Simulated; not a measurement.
# AlN (P6_3mc): V_N, q = +3, part 2 of 2

Wanted: the geometry of V_N at charge +3 in AlN (P6_3mc), and the states that it brings. We take a cell of 72 host atoms with 1 N taken out.

Plane-wave PAW DFT, r2SCAN; relaxation and single points of a defect supercell at fixed charge in a uniform background.

So far: The structure; Relaxation, r2SCAN.

### Step 3. Single point

Level of this step: plane-wave PAW DFT, r2SCAN; single point of a charged defect supercell on the structure relaxed with r2SCAN; PAW set soft_1.

The relaxed structure is kept and the sampling changed to a 2×2×2 shifted mesh. This run also reports how far each state near the gap is spread.

The sampling is now a 2×2×2 shifted mesh.

The input, qp3.point/input.yaml:

```yaml
crystal:
  checkpoint: "../qp3.relax.run"
  host: checkpoint
total_charge: 3
basis:
  ecutwfc: 500
  xc_grid: 2
hamiltonian:
  xc: r2scan
  pseudopotentials: { kind: paw, paw: { folder: soft_1 } }
kpoints:
  mp_grid: { grid: [2, 2, 2], shift: [0.5, 0.5, 0.5] }
scf:
  occupations: { method: fermi_dirac, width: 0.01 }
  max_iter: 60
output:
  forces: true
  eigenvalues: true
  charged_corrections:
    epsilon: [4.49, 4.49, 4.72]
    static_epsilon: [8.15, 8.15, 9.65]
    defect_position: [0.555556, 0.444444, 0.440398]
  eigenstates: { localisation: true }
  populations: true
  band_densities: [{ bands: [v1, v1] }, { bands: [c1, c1] }]
  write_density: true
  write_potential: true
  volumetric_format: npy
checkpoint:
  read: "../qp3.relax.run"
  write: "../qp3.point.run"
  compress: false
  write_wavefunctions: false
  write_every: 100000
```

Run with:

```bash
$ dft run input.yaml --threads 4 --pin off --max-ram 7536MiB --backend cpu --events-out ev --progress --plain --runs-dir out
```

Numbers of over 12 decimals in the logs are rounded to 6 here.

The program printed:

```text
[...]
crystal.checkpoint: the structure is that of <dir>, a `relax` run, at its step 9: its result, under r2scan at a charge of 3 e; 71 atoms read, 0 with a starting moment; crystal.structure_sha256 for this input is
[...]
Crystal: 71 atoms, lattice volume = 748.907 Å³
Basis set: ecut = 500 eV, 18913 PW (Γ), exchange–correlation on 144×144×150 points (8 copies of the dense FFT grid, shifted against one another)
Bands: 211, of which v1, the nominal top of the filled ones, is band 140 counted from 1 (139 counted from 0)
Symmetry: 1 space group operations
[...]
k-points: 4 of 8 (time reversal used)
[...]
SCF iter   6: F=-33060.617146 eV  HF=-33060.617146 eV  |F-HF|=8.35e-9  |Δ(HF+E_count)|=   5.14e-7  Δρ=2.78e-6  dr2=4.67e-8  dr2_τ=3.84e-9  ethr=3.57e-11  ⟨swp⟩=11.8  Hψ=6307  notcnv=0
SCF 1 converged in 6 iterations: F = -33060.617146 eV  dr2 = 4.67e-8
[...]
SCF converged after 6 iterations
Free energy (F): -33060.617146 eV
[...]
Internal energy: -33060.617146 eV  (E = F + TS)
E sigma→0 (E₀):  -33060.617146 eV
Fermi energy:    7.735266 eV
[...]
--- Forces (eV/Å), atoms counted from 1 ---
  atom   1  Al     0.02154787    -0.02207929    -0.00860149
  atom   2  Al    -0.01817931     0.00251669    -0.02327944
  [... 8 atoms left out ...]
  atom  11  N      0.03972673     0.01202183     0.03480188
  [... 14 atoms left out ...]
  atom  26  Al    -0.01397114     0.00607513    -0.01708639
  [... 5 atoms left out ...]
  atom  32  N     -0.03100934     0.02660964     0.03951192
  atom  33  Al     0.03798809    -0.02427983    -0.01173393
  atom  34  Al    -0.02385610     0.01533513    -0.04698793
  atom  35  N     -0.03705491     0.02212390     0.01647227
  [... 3 atoms left out ...]
  atom  39  N     -0.03437140     0.01302114     0.01873401
  [... 2 atoms left out ...]
  atom  42  N      0.01210859    -0.04137146     0.02918911
  [... 14 atoms left out ...]
  atom  57  Al    -0.01370450     0.01036698    -0.01315568
  [... 5 atoms left out ...]
  atom  63  N     -0.03880950     0.01460479     0.03655928
  [... 8 atoms left out ...]
  max |Σ_I F_I| component: 2.13e-2 eV/Å
[...]
F Makov-Payne    = n/a  (the rows are of the electrons' constant alone; dft place-levels tells what screens the charge)
[...]
--- Band table (eV) ---
[...]
[... further k-points left out ...]
--- Löwdin populations: 71 sites ---
  site symbol       q [e]
     0     Al      1.8264
     1     Al      1.8249
  [... 8 atoms left out ...]
    10      N      6.0403
  [... 14 atoms left out ...]
    25     Al      1.8104
  [... 5 atoms left out ...]
    31      N      6.0277
    32     Al      1.8339
    33     Al      1.8107
    34      N      6.0528
  [... 3 atoms left out ...]
    38      N      6.0275
  [... 2 atoms left out ...]
    41      N      6.0403
  [... 14 atoms left out ...]
    56     Al      1.8105
  [... 5 atoms left out ...]
    62      N      6.0277
  [... 8 atoms left out ...]
  spilling = 0.008342 (of n_electrons = 280.000000)
--- Band densities, each state counted as filled ---
  window                                       electrons  max residual (eV)  cut levels
  bands: [v1, v1]                               2.000000             2.2e-9           0
  bands: [c1, c1]                               2.000000             6.0e-5           0
```

It took 88 s on 4 threads of Intel Xeon Platinum 8259CL at 2.50GHz (Skylake/Cascade Lake), shared host; peak memory 3.8 GiB.

Under r2SCAN at a 2×2×2 shifted mesh the largest force component on this structure is 0.06 eV/Å.

States next to the filling edge at the first k-point, on the run's own zero (eigenstates.tsv). The participation number counts the atoms that a state is spread over, of 71; bands count from 0.

| spin | band | energy (eV) | occupation | participation | largest share on | share |
| --- | --- | --- | --- | --- | --- | --- |
| both | 134 | 6.250 | 2.00 | 34.6 | N54 | 0.07 |
| both | 135 | 6.264 | 2.00 | 32.8 | N20 | 0.05 |
| both | 136 | 6.339 | 2.00 | 41.8 | N54 | 0.04 |
| both | 137 | 6.463 | 2.00 | 32.6 | N23 | 0.07 |
| both | 138 | 6.519 | 2.00 | 35.9 | N23 | 0.06 |
| both | 139 | 6.600 | 2.00 | 35.3 | N50 | 0.06 |
| both | 140 | 9.015 | 0.00 | 9.9 | Al34 | 0.18 |
| both | 141 | 11.908 | 0.00 | 10.6 | Al57 | 0.20 |
| both | 142 | 12.073 | 0.00 | 16.4 | Al34 | 0.15 |
| both | 143 | 12.159 | 0.00 | 21.9 | Al34 | 0.15 |
| both | 144 | 12.478 | 0.00 | 30.6 | Al33 | 0.12 |

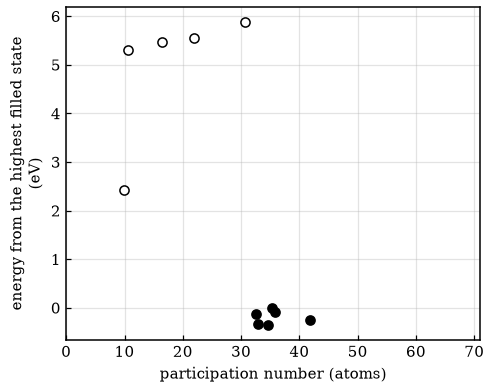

States next to the filling edge at the first k-point: energy against spread. Filled marks are occupied, open marks empty.

Under r2SCAN at the first k-point of a 2×2×2 shifted mesh, the highest filled state is spread over 35 of 71 atoms, and the lowest empty one, 2.42 eV above it, is spread over 10 of 71 atoms.

Löwdin populations of the atoms near the centre, and their excess over far atoms of the same element, which can also hold differences between inequivalent host sites (the log counts sites from 0):

| atom | distance from the centre (Å) | electrons | excess |
| --- | --- | --- | --- |
| Al34 | 2.26 | 1.811 | -0.029 |
| Al26 | 2.27 | 1.810 | -0.030 |
| Al57 | 2.27 | 1.810 | -0.030 |
| Al33 | 2.56 | 1.834 | -0.006 |
| N39 | 3.08 | 6.027 | -0.022 |
| N32 | 3.08 | 6.028 | -0.021 |
| N63 | 3.08 | 6.028 | -0.021 |
| N11 | 3.10 | 6.040 | -0.009 |

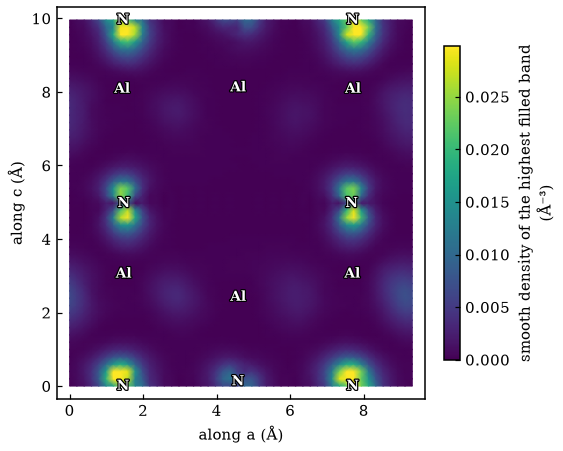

Smooth density of the highest filled band in the ac plane at fractional y = 0.444, through the centre, with atoms of Al and N within 0.45 Å of it.

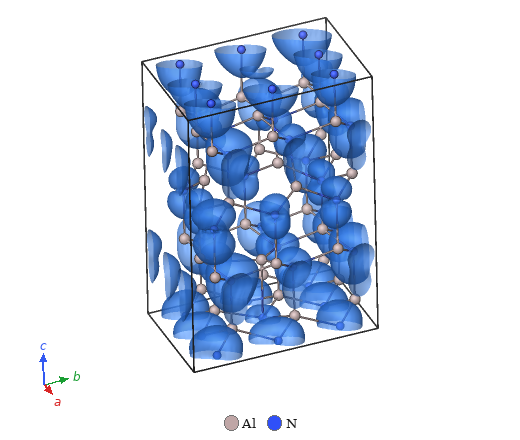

Surface of smooth density of the highest filled band = 0.0053 Å⁻³, which holds about 70 % of the integral of its size.

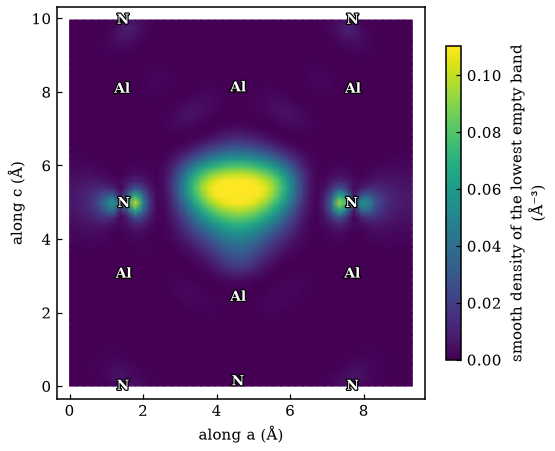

Smooth density of the lowest empty band in the ac plane at fractional y = 0.444, through the centre, with atoms of Al and N within 0.45 Å of it.

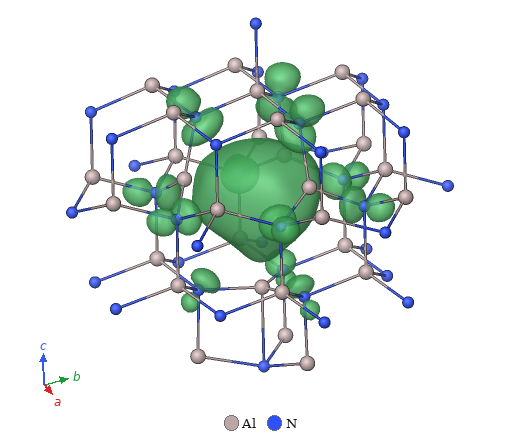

Surface of smooth density of the lowest empty band = 0.015 Å⁻³, which holds about 70 % of the integral of its size. Atoms within 5.5 Å of the centre are drawn.

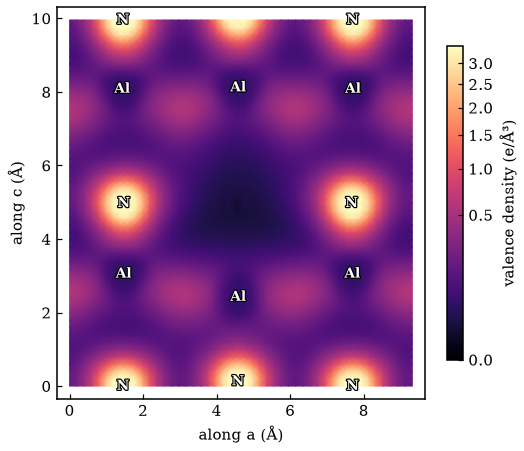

Valence density in the ac plane at fractional y = 0.444, through the centre, with atoms of Al and N within 0.45 Å of it. It is the smooth field of the valence electrons, not physical close to the nuclei. The colour scale is stretched toward low values.

From the caveats of place-levels on the r2SCAN run of this state at a 2×2×2 shifted mesh, each cut to its opening words:

- charge +3: it parts from the run at its places by a charge that spreads by about 1.4 Å along one vector (1.4 Å or more is wide), by its potential at epsilon [4.49, 4.49, [...]
- charge +3: its alignment with the host at atomic sites is doubtful: the mean over the far sites moves by -0.0953 eV from their farther parts to their nearer, more than [...]
- charge +3: the far atoms show a dipole or second moment of the defect's charge, for which the correction takes or leaves out 0.11 eV: further moments aren't read, and the [...]

### Step 4. Results

```yaml
charge: +3
total_moment: none, the run has no spin polarisation
energy_gained_in_the_first_finished_relaxation_of_this_state_as_set_up: 4.54 eV, from the randomly displaced start
largest_displacement_from_the_ideal_sites: 0.65 Å
atoms_nearest_to_the_centre: Al 2.26, Al 2.27, Al 2.27, Al 2.56, N 3.08, N 3.08, N 3.08, N 3.10, N 3.10, N 3.10, N 3.10, N 3.10, N 3.10, N 3.10 Å
highest_filled_state_at_the_first_k_point: spread over 35 of 71 atoms
lowest_empty_state_at_the_first_k_point: 2.42 eV above it, spread over 10 of 71 atoms
```

At charge +3 the cell relaxes by 4.54 eV from its start (a figure that depends in part on that start) in its first finished relaxation; after the last one (r2SCAN) atoms stand up to 0.65 Å from the ideal sites; at the first k-point the highest filled state is spread over 35 of 71 atoms and the lowest empty one lies 2.42 eV above it. place-levels (r2SCAN) holds charge +3 at 0 μB, and puts (+3/+2) at -0.01 eV above the valence top, with a gap of 4.88 eV. The energy fell by 4.542 eV from the randomly displaced start; against the sites as typed, Al33 ends farthest off, by 0.65 Å, once the mean shift is taken out. Against a neutral run at the same places, place-levels reads the difference in charge as narrow (1.40 Å where it is widest against the cell, wide from 1.40 Å); the carrier so read can be that of either run. Limits: r2SCAN makes the gap too small and tends to spread out bound carriers.

[Logs are printed without paths, hosts, clocks, repeated set-up lines and the standing remarks that a program may print on its own settings, such as how far it seeks lower states.]

[Hosts, paths, dates, database ids (printed as entryN), source tags and the programs' standing remarks are cut or masked in the printed files.]

[A defect's name tells the site on which it was built; relaxed atoms can leave that site.]

[For some hosts the program warned that the k-mesh of the response run may be too coarse for force constants and the static dielectric constant; such warnings are not shown here.]
